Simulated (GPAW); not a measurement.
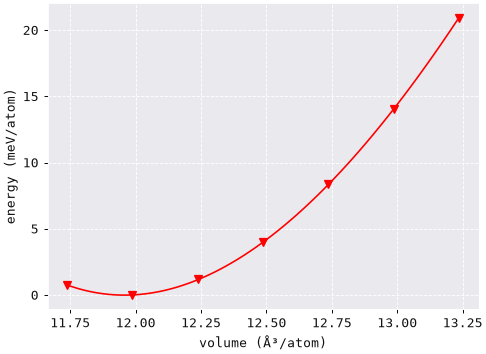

The picture above shows the energy against volume for NaF, space group Fm-3m (No. 225).

Starting cell:
```cif
data_structure
_symmetry_space_group_name_H-M 'P 1'
_symmetry_Int_Tables_number 1
_cell_length_a 3.2810
_cell_length_b 3.2810
_cell_length_c 3.2810
_cell_angle_alpha 60.000
_cell_angle_beta 60.000
_cell_angle_gamma 60.000
_cell_volume 24.97
loop_
_atom_site_label
_atom_site_type_symbol
_atom_site_fract_x
_atom_site_fract_y
_atom_site_fract_z
_atom_site_occupancy
Na1 Na 0.00000 0.00000 0.00000 1
F1 F 0.50000 0.50000 0.50000 1
```

Computed with GPAW 26.7.0: PAW DFT in plane waves, on a grid or in atomic orbitals, no spin polarisation; energies at scaled volumes of the given cell, shape and fractions fixed, counted from the fit's minimum, third-order Birch-Murnaghan fit. Level: SCAN with D3.

- k mesh: 8×8×8
- occupations: Fermi–Dirac
- smearing width: 0.05 eV
- potentials: GPAW PAW data sets (gpaw data 1.2.1)
- wave cutoff: 800 eV
- program settings: basis pw

This calculation gives: equilibrium volume 11.96 Å³/atom and bulk modulus 59.1 GPa.

Now the level changes from SCAN with D3 to revTPSS with D3. The second calculation uses k mesh 8×8×8. Predict the effect.

The equilibrium volume rises from 11.96 to 12.22 Å³/atom (+2.2 %) and the bulk modulus falls from 59.1 to 47.1 GPa (−20 %).

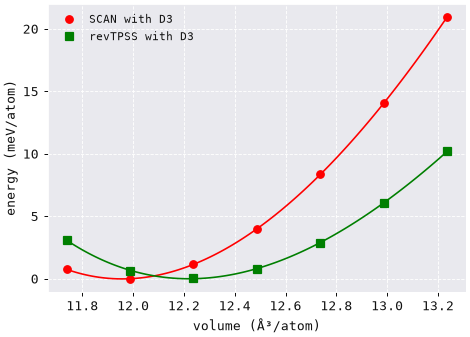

The two results together.

For both, limits of the calculation: the fit and the printed pressures don't fully agree, or the minimum lies near the end of the range.

V0 and the bulk modulus come from third-order Birch–Murnaghan fits.

Wall-clock times with 2 atoms in the input: SCAN+D3 equation of state, 4.1 min on one thread of Arm Neoverse V2; revTPSS+D3 equation of state, 9.4 min on one thread of Arm Neoverse V1. This isn't a like-for-like benchmark. The hosts were shared with other jobs.
